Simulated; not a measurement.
# SiO2 (P3_121): the host for defect calculations, part 2 of 2

Before any defect goes in: SiO2 (P3_121) at rest, and how it screens a charge.

Plane-wave PAW DFT, PBEsol; relaxation of the host's cell and atoms; PAW set soft_1 (the session's first sound run).

So far. Step 3 (Dielectric tensors of the host): The principal values of the electronic dielectric tensor are 2.49, 2.49 and 2.52. The principal values of the static dielectric tensor are 4.63, 4.63 and 4.85.

## 4. Defect free supercell relaxed in its symmetry

This step: plane-wave PAW DFT, PBEsol; relaxation of the defect-free supercell in its symmetry; PAW set soft_1.

System of this step: SiO2 (P3_121). The cell holds 72 atoms: 24 Si and 48 O. Its edges and angles: a = 9.897 Å, b = 9.897 Å, c = 10.883 Å, α = 90.0°, β = 90.0°, γ = 120.0°.

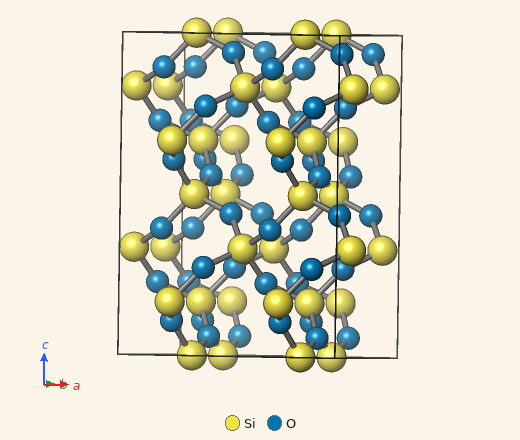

The cell of this step (silicon yellow, oxygen blue). Some periodic images of atoms are drawn too.

Contents of pristine.symmetric/input.yaml:

```yaml
crystal:
  lattice:
    - [9.8968274618, 0.0, 0.0]
    - [-4.9484137309, 8.5709039988, 0.0]
    - [0.0, 0.0, 10.8826433342]
  atoms:
    - { symbol: Si, position: [0.264857442, 0.264857442, 0.0] }
    - { symbol: Si, position: [0.0, 0.235142558, 0.3333333334] }
    - { symbol: Si, position: [0.235142558, 0.0, 0.1666666666] }
    - { symbol: O, position: [0.1335409377, 0.2062433942, 0.3926943436] }
    - { symbol: O, position: [0.2937566058, 0.4272975434, 0.0593610103] }
    - { symbol: O, position: [0.0727024566, 0.3664590623, 0.226027677] }
    - { symbol: O, position: [0.2062433942, 0.1335409377, 0.1073056564] }
    - { symbol: O, position: [0.3664590623, 0.0727024566, 0.273972323] }
    - { symbol: O, position: [0.4272975434, 0.2937566058, 0.4406389897] }
    - { symbol: Si, position: [0.264857442, 0.264857442, 0.5] }
    - { symbol: Si, position: [0.0, 0.235142558, 0.8333333333] }
    - { symbol: Si, position: [0.235142558, 0.0, 0.6666666666] }
    - { symbol: O, position: [0.1335409377, 0.2062433942, 0.8926943436] }
    - { symbol: O, position: [0.2937566058, 0.4272975434, 0.5593610103] }
    - { symbol: O, position: [0.0727024566, 0.3664590623, 0.726027677] }
    - { symbol: O, position: [0.2062433942, 0.1335409377, 0.6073056564] }
    - { symbol: O, position: [0.3664590623, 0.0727024566, 0.773972323] }
    - { symbol: O, position: [0.4272975434, 0.2937566058, 0.9406389897] }
    - { symbol: Si, position: [0.264857442, 0.764857442, 0.0] }
    - { symbol: Si, position: [0.0, 0.735142558, 0.3333333334] }
    - { symbol: Si, position: [0.235142558, 0.5, 0.1666666666] }
    - { symbol: O, position: [0.1335409377, 0.7062433942, 0.3926943436] }
    - { symbol: O, position: [0.2937566058, 0.9272975434, 0.0593610103] }
    - { symbol: O, position: [0.0727024566, 0.8664590623, 0.226027677] }
    - { symbol: O, position: [0.2062433942, 0.6335409377, 0.1073056564] }
    - { symbol: O, position: [0.3664590623, 0.5727024566, 0.273972323] }
    - { symbol: O, position: [0.4272975434, 0.7937566058, 0.4406389897] }
    - { symbol: Si, position: [0.264857442, 0.764857442, 0.5] }
    - { symbol: Si, position: [0.0, 0.735142558, 0.8333333333] }
    - { symbol: Si, position: [0.235142558, 0.5, 0.6666666666] }
    - { symbol: O, position: [0.1335409377, 0.7062433942, 0.8926943436] }
    - { symbol: O, position: [0.2937566058, 0.9272975434, 0.5593610103] }
    - { symbol: O, position: [0.0727024566, 0.8664590623, 0.726027677] }
    - { symbol: O, position: [0.2062433942, 0.6335409377, 0.6073056564] }
    - { symbol: O, position: [0.3664590623, 0.5727024566, 0.773972323] }
    - { symbol: O, position: [0.4272975434, 0.7937566058, 0.9406389897] }
    - { symbol: Si, position: [0.764857442, 0.264857442, 0.0] }
    - { symbol: Si, position: [0.5, 0.235142558, 0.3333333334] }
    - { symbol: Si, position: [0.735142558, 0.0, 0.1666666666] }
    - { symbol: O, position: [0.6335409377, 0.2062433942, 0.3926943436] }
    - { symbol: O, position: [0.7937566058, 0.4272975434, 0.0593610103] }
    - { symbol: O, position: [0.5727024566, 0.3664590623, 0.226027677] }
    - { symbol: O, position: [0.7062433942, 0.1335409377, 0.1073056564] }
    - { symbol: O, position: [0.8664590623, 0.0727024566, 0.273972323] }
    - { symbol: O, position: [0.9272975434, 0.2937566058, 0.4406389897] }
    - { symbol: Si, position: [0.764857442, 0.264857442, 0.5] }
    - { symbol: Si, position: [0.5, 0.235142558, 0.8333333333] }
    - { symbol: Si, position: [0.735142558, 0.0, 0.6666666666] }
    - { symbol: O, position: [0.6335409377, 0.2062433942, 0.8926943436] }
    - { symbol: O, position: [0.7937566058, 0.4272975434, 0.5593610103] }
    - { symbol: O, position: [0.5727024566, 0.3664590623, 0.726027677] }
    - { symbol: O, position: [0.7062433942, 0.1335409377, 0.6073056564] }
    - { symbol: O, position: [0.8664590623, 0.0727024566, 0.773972323] }
    - { symbol: O, position: [0.9272975434, 0.2937566058, 0.9406389897] }
    - { symbol: Si, position: [0.764857442, 0.764857442, 0.0] }
    - { symbol: Si, position: [0.5, 0.735142558, 0.3333333334] }
    - { symbol: Si, position: [0.735142558, 0.5, 0.1666666666] }
    - { symbol: O, position: [0.6335409377, 0.7062433942, 0.3926943436] }
    - { symbol: O, position: [0.7937566058, 0.9272975434, 0.0593610103] }
    - { symbol: O, position: [0.5727024566, 0.8664590623, 0.226027677] }
    - { symbol: O, position: [0.7062433942, 0.6335409377, 0.1073056564] }
    - { symbol: O, position: [0.8664590623, 0.5727024566, 0.273972323] }
    - { symbol: O, position: [0.9272975434, 0.7937566058, 0.4406389897] }
    - { symbol: Si, position: [0.764857442, 0.764857442, 0.5] }
    - { symbol: Si, position: [0.5, 0.735142558, 0.8333333333] }
    - { symbol: Si, position: [0.735142558, 0.5, 0.6666666666] }
    - { symbol: O, position: [0.6335409377, 0.7062433942, 0.8926943436] }
    - { symbol: O, position: [0.7937566058, 0.9272975434, 0.5593610103] }
    - { symbol: O, position: [0.5727024566, 0.8664590623, 0.726027677] }
    - { symbol: O, position: [0.7062433942, 0.6335409377, 0.6073056564] }
    - { symbol: O, position: [0.8664590623, 0.5727024566, 0.773972323] }
    - { symbol: O, position: [0.9272975434, 0.7937566058, 0.9406389897] }
basis:
  ecutwfc: 420
  xc_grid: 2
hamiltonian:
  xc: pbesol
  pseudopotentials: { kind: paw, paw: { folder: soft_1 }, xc_functional: pbe }
kpoints:
  mp_grid: { grid: [1, 1, 1] }
scf:
  occupations: { method: fermi_dirac, width: 0.01 }
  max_iter: 100
  lower_state_search: "off"
output:
  forces: true
relax:
  f_tol: 0.015
  max_steps: 60
  escape_saddle: false
checkpoint:
  write: "../pristine.symmetric.run"
  compress: false
  write_wavefunctions: false
  write_every: 100000
```

Launch:

```bash
$ dft run input.yaml --threads 32 --pin off --max-ram 84787MiB --backend cuda --events-out ev --progress --plain --runs-dir out --max-vram 78GiB
```

Numbers of over 12 decimals in the logs are rounded to 6 here.

The log of the run:

```text
[...]
device memory: the entry about to start is reckoned to put 3.1 GiB on a device that reports 166.9 GiB free (of which the cap on the GPU budget leaves the run 78.0 GiB)
GPU FFT provider: cuFFT
GPU libraries: cuBLAS 13.8.1, cuFFT 12.4.0, cuSOLVER 12.3.2
GPU matrix products: emulated (plane waves: as basis.precision tells), large ones in fixed point in workspaces of 1.00 GiB
Crystal: 72 atoms, lattice volume = 923.118 Å³
Basis set: ecut = 420 eV, 18049 PW (Γ), exchange–correlation on 144×144×150 points (8 copies of the dense FFT grid, shifted against one another)
Bands: 264, of which v1, the nominal top of the filled ones, is band 192 counted from 1 (191 counted from 0)
Symmetry: 48 space group operations
[...]
k-points: 1
[...]
GPU buffer pool allocated for 388800 grid points (all kernels)
GPU transforms: local potential and band sums: pruned to the plane-wave sphere, on 72×72×75
[...]
SCF iter   1: F=—  HF=-41953.548389 eV  |Δ(HF+E_count)|=         —  Δρ=1.22e-1  dr2=1.24e2  Hψ=1180
[...]
SCF iter   8: F=-41918.967883 eV  HF=-41918.967883 eV  |Δ(HF+E_count)|=   3.50e-6  Δρ=2.86e-6  dr2=7.73e-8  Hψ=679
SCF 1 converged in 8 iterations: F = -41918.967883 eV  dr2 = 7.73e-8
[...]
relax step   1: F+E_penalty+E_count = -41918.96788342 eV  Δ(F+E_penalty+E_count) = +0.000e0 eV  max|allowed force component| = 6.643e-3 eV/Å  Δτ_max = 0.0000 Å  (8 SCF iters, dr2 threshold 5.63e-6 eV, accepted)
[...]
SCF iter   3: F=-41918.967884 eV  HF=-41918.967884 eV  |Δ(HF+E_count)|=   5.14e-8  Δρ=6.90e-7  dr2=4.49e-9  Hψ=652
SCF 2 converged in 3 iterations: F = -41918.967884 eV  dr2 = 4.49e-9
relax step   2: F+E_penalty+E_count = -41918.96788360 eV  Δ(F+E_penalty+E_count) = -1.802e-7 eV  max|allowed force component| = 6.625e-3 eV/Å  Δτ_max = 0.0000 Å  (3 SCF iters, accepted)
SCF converged after 3 iterations
Free energy (F): -41918.967884 eV
[...]
Internal energy: -41918.967884 eV  (E = F + TS)
E sigma→0 (E₀):  -41918.967884 eV
Fermi energy:    5.095706 eV
[...]
--- Forces (eV/Å), atoms counted from 1 ---
  atom   1  Si    -0.00067257    -0.00116492    -0.00000000
  atom   2  Si    -0.00067257     0.00116492    -0.00000000
  atom   3  Si     0.00134513     0.00000000     0.00000000
  atom   4  O     -0.00105718    -0.00662518     0.00604831
  atom   5  O      0.00626616     0.00239704     0.00604831
  atom   6  O     -0.00520898     0.00422813     0.00604831
  [... 66 more lines of this table ...]
  max |Σ_I F_I| component: 1.56e-17 eV/Å
--- Relaxed structure (2 steps of the walk, 2 accepted, 0 SCFs on fresh bases) ---
  F+E_penalty+E_count = -41918.96788360 eV   max|allowed force component| = 6.625e-3 eV/Å
  atoms:
    - { symbol: Si, position: [0.264857, 0.264857, 6.412051959303441e-17] }
    - { symbol: Si, position: [-1.3877787807814457e-17, 0.235142558, 0.333333] }
    - { symbol: Si, position: [0.235143, 0.0, 0.166667] }
    - { symbol: O, position: [0.133541, 0.206243, 0.392694] }
    - { symbol: O, position: [0.293757, 0.427298, 0.059361] }
    - { symbol: O, position: [0.072702, 0.366459, 0.226028] }
  [... 66 more lines of this table ...]
```

The job ended after 1.6 s (1 × NVIDIA GB200 with 32 threads of Arm Neoverse V2, shared host; peak memory 0.9 GiB; 4.3 s of CPU time).

No atom moved by 0.005 Å in the relaxation.

## 5. Defect free supercell relaxed from displaced atoms

This step: plane-wave PAW DFT, PBEsol; relaxation of the defect-free supercell from random displacements, a test of the host's stability; PAW set soft_1.

pristine.rattled/input.yaml, as its differences from pristine.symmetric/input.yaml of step 4:

```diff
@@ -94,6 +94,6 @@
   f_tol: 0.015
-  max_steps: 60
-  escape_saddle: false
+  max_steps: 120
+  random_displacement: { amplitude: 0.06, seed: 7016 }
 checkpoint:
-  write: "../pristine.symmetric.run"
+  write: "../pristine.rattled.run"
   compress: false
```

The log of the run:

```text
[...]
Crystal: 72 atoms, lattice volume = 923.118 Å³
Basis set: ecut = 420 eV, 18049 PW (Γ), exchange–correlation on 144×144×150 points (8 copies of the dense FFT grid, shifted against one another)
Bands: 264, of which v1, the nominal top of the filled ones, is band 192 counted from 1 (191 counted from 0)
Symmetry: 1 space group operations
k-points: 1
[...]
SCF iter   1: F=—  HF=-41950.271454 eV  |Δ(HF+E_count)|=         —  Δρ=1.22e-1  dr2=1.26e2  Hψ=1185
[...]
SCF iter   2: F=—  HF=-41916.002900 eV  |Δ(HF+E_count)|=    3.43e1  Δρ=4.29e-2  dr2=7.15e0  Hψ=641
[...]
SCF iter   9: F=-41915.121755 eV  HF=-41915.121753 eV  |Δ(HF+E_count)|=   1.29e-5  Δρ=1.63e-5  dr2=1.99e-6  Hψ=899
SCF 1 converged in 9 iterations: F = -41915.121755 eV  dr2 = 1.99e-6
[...]
relax step   1: F+E_penalty+E_count = -41915.12175476 eV  Δ(F+E_penalty+E_count) = +0.000e0 eV  max|allowed force component| = 6.303e0 eV/Å  Δτ_max = 0.0000 Å  (9 SCF iters, dr2 threshold 5.63e-6 eV, accepted)
[...]
relax step   2: F+E_penalty+E_count = -41917.39311311 eV  Δ(F+E_penalty+E_count) = -2.271e0 eV  max|allowed force component| = 3.635e0 eV/Å  Δτ_max = 0.0387 Å  (5 SCF iters, dr2 threshold 1.00e-4 eV, accepted)
relax step   3: F+E_penalty+E_count = -41918.96114124 eV  Δ(F+E_penalty+E_count) = -1.568e0 eV  max|allowed force component| = 9.398e-2 eV/Å  Δτ_max = 0.0688 Å  (6 SCF iters, dr2 threshold 1.00e-4 eV, accepted)
relax step   4: F+E_penalty+E_count = -41918.96817114 eV  Δ(F+E_penalty+E_count) = -7.030e-3 eV  max|allowed force component| = 3.949e-3 eV/Å  Δτ_max = 0.0258 Å  (7 SCF iters, dr2 threshold 5.52e-7 eV, accepted)
[...]
SCF iter   3: F=-41918.968171 eV  HF=-41918.968171 eV  |Δ(HF+E_count)|=   4.51e-8  Δρ=1.09e-6  dr2=1.52e-8  Hψ=718
SCF 5 converged in 3 iterations: F = -41918.968171 eV  dr2 = 1.52e-8
relax step   5: F+E_penalty+E_count = -41918.96817119 eV  Δ(F+E_penalty+E_count) = -4.929e-8 eV  max|allowed force component| = 3.950e-3 eV/Å  Δτ_max = 0.0000 Å  (3 SCF iters, accepted)
SCF converged after 3 iterations
Free energy (F): -41918.968171 eV
[...]
Internal energy: -41918.968171 eV  (E = F + TS)
E sigma→0 (E₀):  -41918.968171 eV
Fermi energy:    5.096556 eV
[...]
--- Forces (eV/Å), atoms counted from 1 ---
  atom   1  Si    -0.00075079    -0.00031133    -0.00024401
  atom   2  Si    -0.00041409    -0.00126601    -0.00011488
  atom   3  Si     0.00024367    -0.00071405     0.00019189
  atom   4  O      0.00111340    -0.00248498     0.00109381
  atom   5  O      0.00249096     0.00088356     0.00116042
  atom   6  O      0.00022113    -0.00149370    -0.00031309
  [... 66 more lines of this table ...]
  max |Σ_I F_I| component: 2.13e-5 eV/Å
--- Relaxed structure (5 steps of the walk, 5 accepted, 0 SCFs on fresh bases) ---
  F+E_penalty+E_count = -41918.96817119 eV   max|allowed force component| = 3.950e-3 eV/Å
  atoms:
    - { symbol: Si, position: [0.264065, 0.264855, -9.638872362140714e-5] }
    - { symbol: Si, position: [-0.000112, 0.236112, 0.333039] }
    - { symbol: Si, position: [0.234887, 0.000363, 0.166493] }
    - { symbol: O, position: [0.133401, 0.207143, 0.392295] }
    - { symbol: O, position: [0.293014, 0.427374, 0.059076] }
    - { symbol: O, position: [0.072482, 0.367817, 0.226052] }
  [... 66 more lines of this table ...]
```

The job ended after 2.9 s (1 × NVIDIA GB200 with 32 threads; peak memory 0.9 GiB).

Step by step:

| step | energy less that of the first step (eV) | largest force component (eV/Å) |
| --- | --- | --- |
| 1 | 0.0000 | 6.3029 |
| 2 | -2.2714 | 3.6353 |
| 3 | -3.8394 | 0.0940 |
| 4 | -3.8464 | 0.0039 |
| 5 | -3.8464 | 0.0040 |

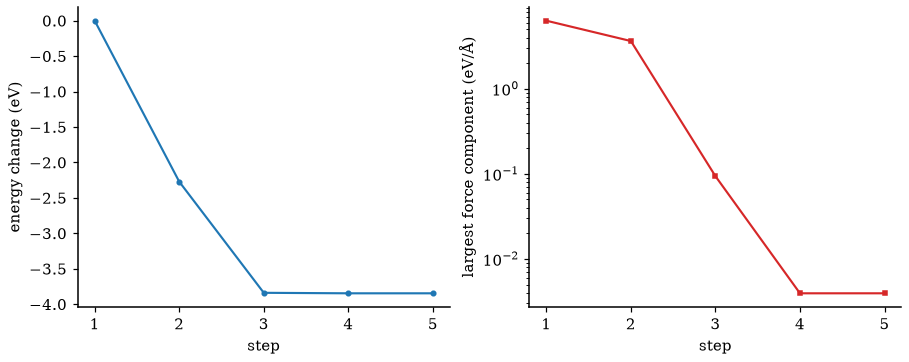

Energy and largest force along the relaxation.

The atoms that moved most (Å, from the sites as typed, ahead of the random displacement, the mean shift of all atoms taken out):

| atom | dx | dy | dz | length |
| --- | --- | --- | --- | --- |
| O6 | -0.004 | 0.010 | 0.003 | 0.011 |
| O16 | -0.001 | -0.007 | -0.008 | 0.011 |
| O36 | -0.004 | 0.007 | -0.006 | 0.010 |
| O14 | 0.007 | -0.002 | 0.006 | 0.010 |
| O60 | 0.000 | 0.007 | 0.007 | 0.010 |
| O62 | 0.007 | -0.001 | -0.005 | 0.009 |
| O44 | 0.002 | 0.008 | -0.004 | 0.009 |
| O32 | 0.004 | -0.005 | 0.004 | 0.008 |

The relaxation ends 53 meV an atom lower than the displaced start, with a largest force component of 0.0040 eV/Å.

## 6. Host on a dense mesh

This step: plane-wave PAW DFT, PBEsol; single point of the defect-free host, a test of the k-point sampling; PAW set soft_1.

System of this step: SiO2 (P3_121). Symmetry: P3_121, No. 152, trigonal system. Conventional cell: a = 4.948 Å, b = 4.948 Å, c = 5.441 Å, α = 90.00°, β = 90.00°, γ = 120.00°. Nearest to Si lie 4 O at 1.62 Å. Nearest to O lie 2 Si at 1.62 Å. Farther neighbours and most contacts between anions are not listed.

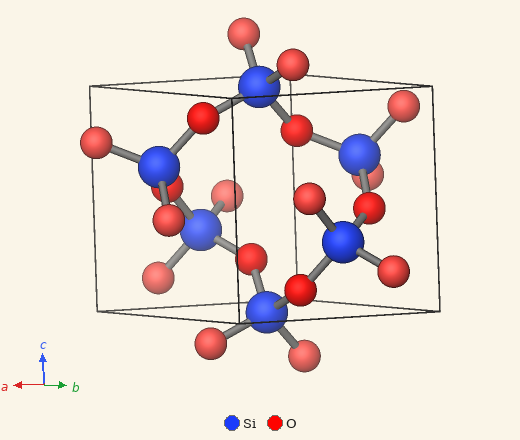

The cell of this step (silicon blue, oxygen red). Some periodic images of atoms are drawn too.

Contents of dense/input.yaml:

```yaml
crystal:
  lattice:
    - [4.9484137309, 0.0, 0.0]
    - [-2.4742068654, 4.2854519994, 0.0]
    - [0.0, 0.0, 5.4413216671]
  atoms:
    - { symbol: Si, position: [0.5297148839, 0.5297148839, 0.0] }
    - { symbol: Si, position: [0.0, 0.4702851161, 0.6666666667] }
    - { symbol: Si, position: [0.4702851161, 0.0, 0.3333333333] }
    - { symbol: O, position: [0.2670818754, 0.4124867885, 0.7853886872] }
    - { symbol: O, position: [0.5875132115, 0.8545950869, 0.1187220206] }
    - { symbol: O, position: [0.1454049131, 0.7329181246, 0.4520553539] }
    - { symbol: O, position: [0.4124867885, 0.2670818754, 0.2146113128] }
    - { symbol: O, position: [0.7329181246, 0.1454049131, 0.5479446461] }
    - { symbol: O, position: [0.8545950869, 0.5875132115, 0.8812779794] }
basis:
  ecutwfc: 420
  xc_grid: 2
hamiltonian:
  xc: pbesol
  pseudopotentials: { kind: paw, paw: { folder: soft_1 }, xc_functional: pbe }
kpoints:
  mp_grid: { grid: [7, 7, 5] }
scf:
  occupations: { method: fermi_dirac, width: 0.01 }
  max_iter: 100
  lower_state_search: "off"
checkpoint:
  write: "../dense.run"
  compress: false
  write_wavefunctions: false
  write_every: 100000
```

The log of the run:

```text
[...]
GPU FFT provider: cuFFT
GPU libraries: cuBLAS 13.8.1, cuFFT 12.4.0, cuSOLVER 12.3.2
[...]
Crystal: 9 atoms, lattice volume = 115.390 Å³
Basis set: ecut = 420 eV, 2221 PW (Γ), exchange–correlation on 72×72×80 points (8 copies of the dense FFT grid, shifted against one another)
Bands: 33, of which v1, the nominal top of the filled ones, is band 24 counted from 1 (23 counted from 0)
Symmetry: 6 space group operations
[...]
k-points: 32 of 245 (time reversal used)
[...]
GPU buffer pool allocated for 51840 grid points (all kernels)
[...]
SCF iter   1: F=—  HF=-5244.196894 eV  |Δ(HF+E_count)|=         —  Δρ=1.22e-1  dr2=1.55e1  Hψ=5546
[...]
SCF iter   8: F=-5239.876985 eV  HF=-5239.876985 eV  |Δ(HF+E_count)|=   4.43e-7  Δρ=3.65e-6  dr2=1.40e-8  Hψ=2713
SCF 1 converged in 8 iterations: F = -5239.876985 eV  dr2 = 1.40e-8
[...]
SCF converged after 8 iterations
Free energy (F): -5239.876985 eV
[...]
Internal energy: -5239.876985 eV  (E = F + TS)
E sigma→0 (E₀):  -5239.876985 eV
Fermi energy:    5.114796 eV
[...]
```

The job ended after 1.1 s (1 × NVIDIA GB200 with 32 threads; peak memory 0.97 GiB).

## 7. Defect free supercell at the zone centre

System of this step: SiO2 (P3_121). The cell holds 72 atoms: 24 Si and 48 O. Its edges and angles: a = 9.897 Å, b = 9.897 Å, c = 10.883 Å, α = 90.0°, β = 90.0°, γ = 120.0°.

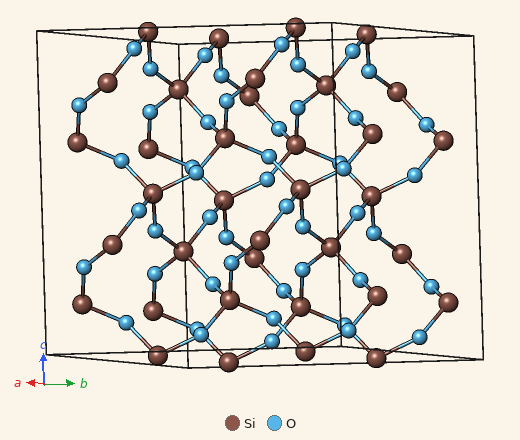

The cell of this step (silicon brown, oxygen blue). Some periodic images of atoms are drawn too.

pristine.sampling_gamma/input.yaml, as its differences from pristine.rattled/input.yaml of step 5:

```diff
@@ -90,10 +90,4 @@
   lower_state_search: "off"
-output:
-  forces: true
-relax:
-  f_tol: 0.015
-  max_steps: 120
-  random_displacement: { amplitude: 0.06, seed: 7016 }
 checkpoint:
-  write: "../pristine.rattled.run"
+  write: "../pristine.sampling_gamma.run"
   compress: false
```

The log of the run:

```text
[...]
GPU FFT provider: cuFFT
GPU libraries: cuBLAS 13.8.1, cuFFT 12.4.0, cuSOLVER 12.3.2
[...]
Crystal: 72 atoms, lattice volume = 923.118 Å³
Basis set: ecut = 420 eV, 18049 PW (Γ), exchange–correlation on 144×144×150 points (8 copies of the dense FFT grid, shifted against one another)
Bands: 264, of which v1, the nominal top of the filled ones, is band 192 counted from 1 (191 counted from 0)
Symmetry: 48 space group operations
[...]
k-points: 1
[...]
GPU buffer pool allocated for 388800 grid points (all kernels)
[...]
SCF iter   1: F=—  HF=-41953.548377 eV  |Δ(HF+E_count)|=         —  Δρ=1.22e-1  dr2=1.24e2  Hψ=1180
[...]
SCF iter   8: F=-41918.967884 eV  HF=-41918.967883 eV  |Δ(HF+E_count)|=   3.42e-6  Δρ=3.08e-6  dr2=8.52e-8  Hψ=678
SCF 1 converged in 8 iterations: F = -41918.967884 eV  dr2 = 8.52e-8
[...]
SCF converged after 8 iterations
Free energy (F): -41918.967884 eV
[...]
Internal energy: -41918.967884 eV  (E = F + TS)
E sigma→0 (E₀):  -41918.967884 eV
Fermi energy:    5.095702 eV
[...]
```

Run time: 1.3 s. Hardware: 1 × NVIDIA GB200 with 32 threads; peak memory 0.97 GiB; 2.8 s of CPU time.

## 8. What came out

```
primitive cell vectors, lengths                                      : 4.948, 4.948, 5.441 Å
electronic dielectric constant                                       : principal values (2.49, 2.49, 2.52)
static dielectric constant                                           : principal values (4.63, 4.63, 4.85)
gap on the k-mesh of the response run (PBEsol)                       : 5.72 eV
supercell relaxed in its symmetry less the displaced and relaxed one : 0.000 eV
energy an atom at the zone centre alone less that on the dense mesh  : 0.001 eV
```

**Reading.** Step 5: The energy fell by 3.846 eV from the randomly displaced start; against the sites as typed, O6 ends farthest off, by 0.01 Å, once the mean shift is taken out. The displaced cell ends within 0.01 eV of the symmetric one relaxed in its symmetry, so no lower structure shows in this supercell. The k-mesh can miss the band edges, so this gap is an upper bound at this level. All at zero temperature.

[Logs are printed without paths, hosts, clocks, repeated set-up lines and the standing remarks that a program may print on its own settings, such as how far it seeks lower states.]

[Hosts, paths, dates, database ids (printed as entryN), source tags and the programs' standing remarks are cut or masked in the printed files.]

[Runs of the host that timed out are not shown.]

[For some hosts the program warned that the k-mesh of the response run may be too coarse for force constants and the static dielectric constant; such warnings are not always shown.]
